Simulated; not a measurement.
# SnO: an energy map of one atom

This session takes SnO and sets out to map the energy of atom 3 (O) over a plane.

Program: an electronic-structure code. Level of theory: DFT PBEsol+D3(BJ), scalar-relativistic, plane waves, PAW. These are calculated values, not measurements.

## Step 1: The system as given

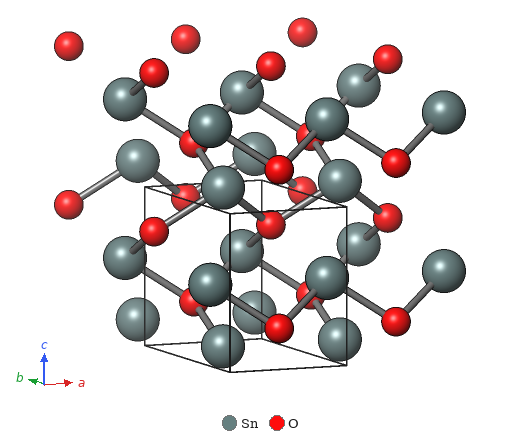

Start, viewed slightly off an axis; tin teal, oxygen red. 2×2×2 cells are drawn. Atoms on the faces are drawn again on the opposite ones.

Coordinates:

```
Sn O
1.0
     3.35500    0.00000    0.00000
     0.00000    5.67410    0.00000
     0.00000    0.00000    4.22197
Sn O
2 2
Direct
  0.00000 0.23191 0.51314
  0.50000 0.76809 0.01314
  0.00000 0.89125 0.73686
  0.50000 0.10875 0.23686
```

Source of the structure: the Materials Project (structure only).

## Step 2: Quick check of gap, pressure and forces

input.yaml reads:

```yaml
crystal:
  lattice:
    - [3.355005, 0.0, 0.0]
    - [0.0, 5.674104, 0.0]
    - [0.0, 0.0, 4.22197]
  atoms:
    - { symbol: Sn, position: [0.0, 0.231909, 0.513144] }
    - { symbol: Sn, position: [0.5, 0.768091, 0.013144] }
    - { symbol: O, position: [0.0, 0.89125, 0.736857] }
    - { symbol: O, position: [0.5, 0.10875, 0.236857] }
basis:
  ecutwfc: 420
kpoints:
  mp_grid: { grid: [6, 4, 4] }
hamiltonian:
  xc: pbesol
  dispersion: d3bj
scf:
  occupations: { method: gaussian, width: 0.1 }
output:
  forces: true
  stress: true
  eigenvalues: true
```

Run with:

```console
dft run input.yaml --threads 1 --pin off --max-ram 2560MiB --backend cpu --events-out ev --progress --plain --runs-dir out
```

The log of the run (excerpt; [...] marks lines left out):

```text
[...]
SCF converged after 6 iterations
Free energy (F): -13021.751428 eV
[...]
E sigma→0 (E₀):  -13021.751428 eV
Fermi energy:    7.943336 eV
[...]
--- Forces (eV/Å), atoms counted from 1 ---
  atom   1  Sn     0.00000000    -0.40317261    -0.12614703
  atom   2  Sn     0.00000000     0.40317261    -0.12614703
  atom   3  O     -0.00000000     0.11531729     0.12623831
  atom   4  O     -0.00000000    -0.11531729     0.12623831
[...]
--- Stress (GPa, compression-positive) ---
       -5.334096       0.000000       0.000000
        0.000000      -4.335128       0.000000
        0.000000       0.000000      -4.159777
  P = ⅓ Tr σ = -4.6097 GPa (-46.097 kbar)
--- Band table (eV; the first three rows and the last of 36) ---
  k-point 0: bands = ["-13.9889", "-13.6674", "-13.5765", "-13.5550", "-13.5274", "-13.4912", "-13.4740", "-13.4642", "-13.4247", "-13.4174", "-11.5140", "-9.7831", "-0.3613", "1.3556", "2.9300", "3.3451", "3.6678", "4.5347", "5.1205", "7.1515", "9.7759", "10.2800", "12.9833", "13.0311"]
[...]
```

Wall time 9.7 s (1 thread of Intel Xeon at 2.50GHz (Skylake/Cascade Lake), shared host); peak memory 0.35 GiB.

The cell is taken as given, not relaxed at this level.

## Step 3: The undisturbed cell

input.yaml: that of step 2 with these lines changed.

```diff
@@ -13,3 +13,3 @@
 kpoints:
-  mp_grid: { grid: [6, 4, 4] }
+  mp_grid: { grid: [8, 6, 6] }
 hamiltonian:
@@ -18,3 +18,3 @@
 scf:
-  occupations: { method: gaussian, width: 0.1 }
+  occupations: { method: gaussian, width: 0.05 }
 output:
```

Run with:

```console
dft run input.yaml --threads 1 --pin off --max-ram 2560MiB --backend cpu --events-out ev --progress --plain --runs-dir out
```

The log of the run:

```text
Warning: RAYON_NUM_THREADS=1 ignored (pool sized by the plan → 1); use --threads N
Engine: dft, x86_64-unknown-linux-gnu
Pseudopotentials: kind: paw
Pseudopotential: Sn, paw, valence charge 14, recommended cutoff 420 eV (normal), Sn.paw
Pseudopotential: O, paw, valence charge 6, recommended cutoff 420 eV (normal), O.paw
Functional definition: PBEsol
  exchange = pbesol_x
  correlation = pbesol_c
Crystal: 4 atoms, lattice volume = 80.372 Å³
Basis set: ecut = 420 eV, 1551 PW (Γ), exchange–correlation on 48×80×60 points (8 copies of the dense FFT grid, shifted against one another)
Bands: 24, of which v1, the nominal top of the filled ones, is band 20 counted from 1 (19 counted from 0)
Symmetry: 4 space group operations
Space group: Pmn21 (ITA 31), of the structure as read, at distance tolerance 4.3e-5 Å
k-points: 80 of 288 (time reversal used)
Non-local potential: Sn, projectors of the file, l = 0: 2, l = 1: 2, l = 2: 2, l = 3: 2
Non-local potential: O, projectors of the file, l = 0: 2, l = 1: 2, l = 2: 1
PAW form: soft (Blöchl's): semilocal exchange-correlation on the pseudo side does not see the compensation charge
PAW frozen core: Sn, regenerated for the run's functional, and the local potential with it (the file was generated under x = pbe(κ = 0.804, μ = 0.2195149727645171), c = pbe(β = 0.06672455060314922))
PAW frozen core: O, regenerated for the run's functional, and the local potential with it (the file was generated under x = pbe(κ = 0.804, μ = 0.2195149727645171), c = pbe(β = 0.06672455060314922))
PAW one-centre angular grid: Sn, 590 points (default); XC on 64 Gauss nodes
PAW one-centre angular grid: O, 110 points (default); XC on 64 Gauss nodes
Initial density: superposition of atomic densities (neutral atoms: chi_scale 0, normalization atom), corrected by the library's trained network
Initial wavefunctions: pseudopotential atomic-orbital guess
Functional: x = pbesol(κ = 0.804, μ = 0.12345679012345678), c = pbesol(β = 0.046)
SCF iter   1: F=—  HF=-13021.782154 eV  |F-HF|=—  |Δ(HF+E_count)|=         —  Δρ=1.39e-2  dr2=1.50e-1  ethr=1.77e-3  ⟨swp⟩=6.2  Hψ=8937  notcnv=0
preconditioner: auto → Resta (q_TF=auto, 2.429 Å⁻¹)  ε∞=3.2  [insulator: Δε(μ)=1.238 eV  Ē_g=17.500 eV  σ=0.050 eV  W_gap=1.00  n_scr=20 (ndim 8)  ℏωp=26.2 eV  f_vac=0.008  D(μ)=0.00/eV (n_scr^D=0)  ε∞_Penn≈3.2]
SCF iter   2: F=—  HF=-13021.752570 eV  |F-HF|=—  |Δ(HF+E_count)|=   2.96e-2  Δρ=3.37e-3  dr2=1.09e-2  ethr=3.75e-4  ⟨swp⟩=2.0  Hψ=2920  notcnv=0
SCF iter   3: F=—  HF=-13021.750912 eV  |F-HF|=—  |Δ(HF+E_count)|=   1.66e-3  Δρ=8.33e-4  dr2=3.08e-4  ethr=2.73e-5  ⟨swp⟩=2.0  Hψ=2504  notcnv=0
SCF iter   4: F=—  HF=-13021.750907 eV  |F-HF|=—  |Δ(HF+E_count)|=   4.80e-6  Δρ=2.00e-4  dr2=1.89e-5  ethr=7.69e-7  ⟨swp⟩=2.0  Hψ=2718  notcnv=0
SCF iter   5: F=—  HF=-13021.750889 eV  |F-HF|=—  |Δ(HF+E_count)|=   1.80e-5  Δρ=2.55e-5  dr2=4.83e-7  ethr=4.72e-8  ⟨swp⟩=2.0  Hψ=2714  notcnv=0
SCF iter   6: F=-13021.750889 eV  HF=-13021.750889 eV  |F-HF|=1.18e-8  |Δ(HF+E_count)|=   3.49e-7  Δρ=7.03e-6  dr2=4.26e-8  ethr=2.50e-10  ⟨swp⟩=7.0  Hψ=9208  notcnv=0
SCF 1 converged in 6 iterations: F = -13021.750889 eV  dr2 = 4.26e-8
SCF converged after 6 iterations
Free energy (F): -13021.750889 eV
Harris-Foulkes:  -13021.750889 eV  (|F-HF|=1.18e-8)
Internal energy: -13021.750889 eV  (E = F + TS)
E sigma→0 (E₀):  -13021.750889 eV
Fermi energy:    7.820926 eV
--- Per-component energies (eV) ---
  E_band       = -259.039027
  E_kinetic    = 719.544779
  E_local      = -3020.940640  (includes V_loc(G=0)·N_el)
  E_nonlocal   = 35.903007
  E_hartree    = 1581.939757
  E_xc         = -902.890106
  E_vxc        = -378.822008  (∫ρ·V_xc dr)
  E_paw        = -8433.571631  (= ΣΔE_a)
  E_vpaw       = -778.603736  (= ΣTr[D̂ρ^β])
  E_aug_tail   = 0.004802  (compensation charges beyond the density's cutoff)
  E_ewald      = -3001.632174
  E_disp       = -0.748938  (pairwise vdW)
  E_core_change = 0.640255  (= ΣΔE_core)
  E_smearing   = -0.000000  (= −TS)
  E_closure    = -0.000000  (closes the sum)
  Σ components = -13021.750889   (vs F -13021.750889, Δ=0.00e0)
--- Forces (eV/Å), atoms counted from 1 ---
  atom   1  Sn     0.00000000    -0.40105035    -0.12703630
  atom   2  Sn     0.00000000     0.40105035    -0.12703630
  atom   3  O      0.00000000     0.11728720     0.12713430
  atom   4  O      0.00000000    -0.11728720     0.12713430
  max |Σ_I F_I| component: 1.96e-4 eV/Å
--- Stress (GPa, compression-positive) ---
       -5.302290       0.000000       0.000000
        0.000000      -4.335577       0.000000
        0.000000       0.000000      -4.166118
  P = ⅓ Tr σ = -4.6013 GPa (-46.013 kbar)
--- Band table (eV; the first three rows and the last of 80) ---
  k-point 0: bands = ["-13.9885", "-13.6669", "-13.5759", "-13.5545", "-13.5269", "-13.4905", "-13.4733", "-13.4636", "-13.4240", "-13.4168", "-11.5145", "-9.7835", "-0.3615", "1.3560", "2.9294", "3.3447", "3.6673", "4.5342", "5.1199", "7.1514", "9.7761", "10.2801", "12.9835", "13.0312"]
  k-point 1: bands = ["-13.9723", "-13.6908", "-13.5709", "-13.5541", "-13.5306", "-13.5049", "-13.4696", "-13.4596", "-13.4286", "-13.4195", "-11.3882", "-9.8944", "-0.3153", "1.2493", "2.8584", "3.4310", "3.8006", "4.4655", "5.3267", "6.6923", "9.7230", "10.3591", "12.2209", "13.0471"]
  k-point 2: bands = ["-13.9244", "-13.7607", "-13.5589", "-13.5520", "-13.5389", "-13.5279", "-13.4598", "-13.4497", "-13.4369", "-13.4269", "-11.0567", "-10.1997", "-0.1266", "0.8153", "3.1128", "3.6643", "4.0224", "4.2666", "5.5395", "5.8205", "9.6709", "10.1819", "11.7861", "12.9099"]
  k-point 79: bands = ["-13.9610", "-13.9610", "-13.5594", "-13.5594", "-13.4862", "-13.4862", "-13.4791", "-13.4791", "-13.4017", "-13.4017", "-10.0307", "-10.0307", "-0.0960", "-0.0960", "2.9543", "2.9543", "3.7311", "3.7311", "6.7223", "6.7223", "9.5375", "9.5375", "11.2664", "11.2664"]
```

It took 22 s on 1 thread of Intel Xeon at 2.50GHz (Skylake/Cascade Lake), shared host; peak memory 0.41 GiB.

The reference gives a free energy of -13021.7509 eV, pressure -4.60 GPa, largest force 0.421 eV/Å and gap on the mesh 1.34 eV.

## Step 4: Next: an energy map of one atom

Atom 3 (O) is moved by p along (0.707, 0.707, 0.000) and q along (0.000, 0.000, 1.000) (Å), all else fixed; its images in the other cells move with it. Points alike by symmetry are run once.

## Step 5: p = -0.600, q = -0.600

input.yaml: that of step 3 with these lines changed.

```diff
@@ -8,3 +8,3 @@
     - { symbol: Sn, position: [0.5, 0.768091, 0.013144] }
-    - { symbol: O, position: [0.0, 0.89125, 0.736857] }
+    - { symbol: O, position: [-0.12645706, 0.8164780063, 0.5947432474] }
     - { symbol: O, position: [0.5, 0.10875, 0.236857] }
@@ -23 +23,5 @@
   eigenvalues: true
+  write_density: true
+  write_potential: true
+  elf: true
+  volumetric_format: npy
```

Run with:

```console
dft run input.yaml --threads 1 --pin off --max-ram 2560MiB --backend cpu --events-out ev --progress --plain --runs-dir out
```

The log of the run (excerpt; [...] marks lines left out):

```text
Warning: RAYON_NUM_THREADS=1 ignored (pool sized by the plan → 1); use --threads N
[...]
[... 4 set-up lines as earlier in the session ...]
[...]
Crystal: 4 atoms, lattice volume = 80.372 Å³
[...]
  atom   1  Sn    -0.22433604    -1.56844678    -0.33757828
  atom   2  Sn     0.25002551    -0.23847946    -0.58607862
  atom   3  O      0.43346955     1.07081687     1.70677903
  atom   4  O     -0.45915137     0.73611229    -0.78312918
[...]
--- Stress (GPa, compression-positive) ---
       -5.264935      -3.204398       1.502112
       -3.204398      -7.327999      -3.650972
        1.502112      -3.650973     -10.634674
  P = ⅓ Tr σ = -7.7425 GPa (-77.425 kbar)
--- Band table (eV; the first three rows and the last of 148) ---
[... band rows left out ...]
[...]
```

It took 74 s on 1 thread of Intel Xeon at 2.50GHz (Skylake/Cascade Lake), shared host; peak memory 0.49 GiB.

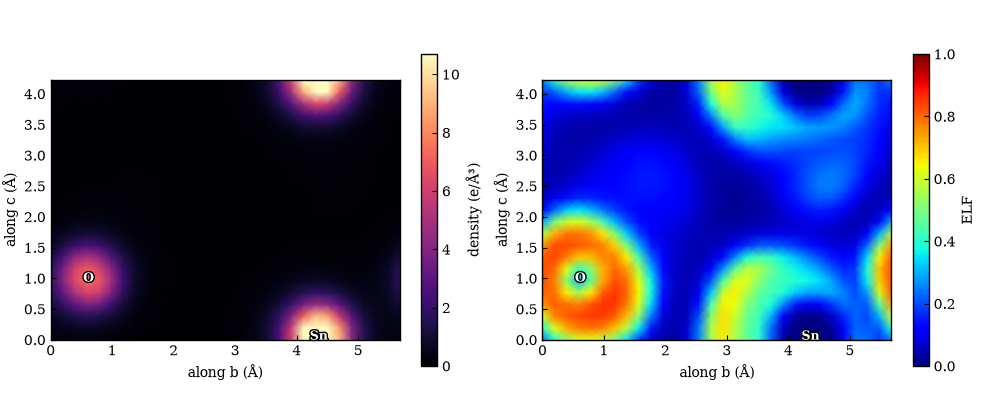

Density (left) and ELF (right) in a lattice plane of the grid's cell (edges 5.67 and 4.22 Å, at 0.500 of the third edge), which holds Sn and O. Only atoms in the plane are labelled; the density scale stops at 10.69 e/Å³. Both are smooth fields of the valence electrons: close to the nuclei they are not physical.

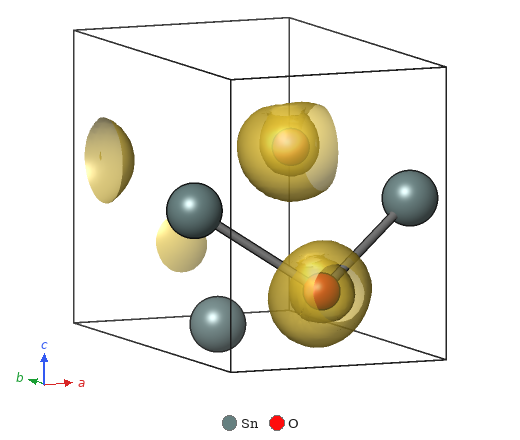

Surface of ELF = 0.78, drawn in one cell.

Outside the cores ELF peaks at 0.86 beside O, off the lines to its neighbours, 0.6 Å from O; 0.84 in the shell around O, 0.6 Å from O; 0.70 beside Sn, off the lines to its neighbours, 1.4 Å from Sn.

## Step 6: p = -0.600, q = 0.000

input.yaml: that of step 5 with these lines changed.

```diff
@@ -8,3 +8,3 @@
     - { symbol: Sn, position: [0.5, 0.768091, 0.013144] }
-    - { symbol: O, position: [-0.12645706, 0.8164780063, 0.5947432474] }
+    - { symbol: O, position: [-0.12645706, 0.8164780063, 0.736857] }
     - { symbol: O, position: [0.5, 0.10875, 0.236857] }
@@ -23,5 +23 @@
   eigenvalues: true
-  write_density: true
-  write_potential: true
-  elf: true
-  volumetric_format: npy
```

Run with:

```console
dft run input.yaml --threads 1 --pin off --max-ram 2560MiB --backend cpu --events-out ev --progress --plain --runs-dir out
```

The log of the run (excerpt; [...] marks lines left out):

```text
[...]
SCF converged after 7 iterations
Free energy (F): -13020.008546 eV
[...]
E sigma→0 (E₀):  -13020.008546 eV
Fermi energy:    7.905618 eV
[...]
--- Forces (eV/Å), atoms counted from 1 ---
  atom   1  Sn    -0.18748150    -0.64347328    -0.18114377
  atom   2  Sn    -6.38626886    -2.36710622     6.02987308
  atom   3  O      6.78649873     2.73504404    -5.86805441
  atom   4  O     -0.21274712     0.27553758     0.01931997
[...]
--- Stress (GPa, compression-positive) ---
        9.663023       1.468368     -14.084771
        1.468366      -3.667642      -3.027252
      -14.084771      -3.027254       9.911888
  P = ⅓ Tr σ = 5.3024 GPa (53.024 kbar)
--- Band table (eV; the first three rows and the last of 148) ---
[... band rows left out ...]
[...]
```

Wall time 49 s (1 thread of Intel Xeon at 2.50GHz (Skylake/Cascade Lake), shared host); peak memory 0.5 GiB.

## Step 7: Point p = -0.600, q = 0.600

input.yaml: that of step 6 with these lines changed.

```diff
@@ -8,3 +8,3 @@
     - { symbol: Sn, position: [0.5, 0.768091, 0.013144] }
-    - { symbol: O, position: [-0.12645706, 0.8164780063, 0.736857] }
+    - { symbol: O, position: [-0.12645706, 0.8164780063, 0.8789707526] }
     - { symbol: O, position: [0.5, 0.10875, 0.236857] }
```

Run with:

```console
dft run input.yaml --threads 1 --pin off --max-ram 2560MiB --backend cpu --events-out ev --progress --plain --runs-dir out
```

The log of the run (excerpt; [...] marks lines left out):

```text
[...]
SCF converged after 7 iterations
Free energy (F): -13011.065329 eV
[...]
E sigma→0 (E₀):  -13011.065329 eV
Fermi energy:    8.389312 eV
[...]
--- Forces (eV/Å), atoms counted from 1 ---
  atom   1  Sn     0.05992905     0.38331645    -0.38940104
  atom   2  Sn   -46.38734198   -11.94766312    22.80499328
  atom   3  O     46.71267188    11.34219210   -23.06469489
  atom   4  O     -0.38523967     0.22220413     0.64896443
[...]
--- Stress (GPa, compression-positive) ---
      117.238618      23.321506     -52.764296
       23.321502       5.336975     -10.287407
      -52.764315     -10.287413      22.003485
  P = ⅓ Tr σ = 48.1930 GPa (481.930 kbar)
--- Band table (eV; the first three rows and the last of 148) ---
[... band rows left out ...]
[...]
```

It took 49 s on 1 thread of Intel Xeon at 2.50GHz (Skylake/Cascade Lake), shared host; peak memory 0.5 GiB.

## Step 8: Point p = 0.000, q = -0.600

input.yaml: that of step 7 with these lines changed.

```diff
@@ -8,3 +8,3 @@
     - { symbol: Sn, position: [0.5, 0.768091, 0.013144] }
-    - { symbol: O, position: [-0.12645706, 0.8164780063, 0.8789707526] }
+    - { symbol: O, position: [0.0, 0.89125, 0.5947432474] }
     - { symbol: O, position: [0.5, 0.10875, 0.236857] }
```

Run with:

```console
dft run input.yaml --threads 1 --pin off --max-ram 2560MiB --backend cpu --events-out ev --progress --plain --runs-dir out
```

The log of the run (excerpt; [...] marks lines left out):

```text
Warning: RAYON_NUM_THREADS=1 ignored (pool sized by the plan → 1); use --threads N
[...]
[... 4 set-up lines as earlier in the session ...]
[...]
Crystal: 4 atoms, lattice volume = 80.372 Å³
[...]
  atom   1  Sn     0.00000000     0.62230294    -0.75735647
  atom   2  Sn     0.00000000     1.04940646    -0.88340928
  atom   3  O      0.00000000    -2.22480181     2.74118051
  atom   4  O      0.00000000     0.55302668    -1.10030258
[...]
--- Stress (GPa, compression-positive) ---
       -4.112552       0.000000       0.000000
        0.000000       0.230843      -4.335962
        0.000000      -4.335964     -10.495703
  P = ⅓ Tr σ = -4.7925 GPa (-47.925 kbar)
--- Band table (eV; the first three rows and the last of 100) ---
[... band rows left out ...]
[...]
```

It took 32 s on 1 thread of Intel Xeon at 2.50GHz (Skylake/Cascade Lake), shared host; peak memory 0.44 GiB.

[end of part 1 of 3]
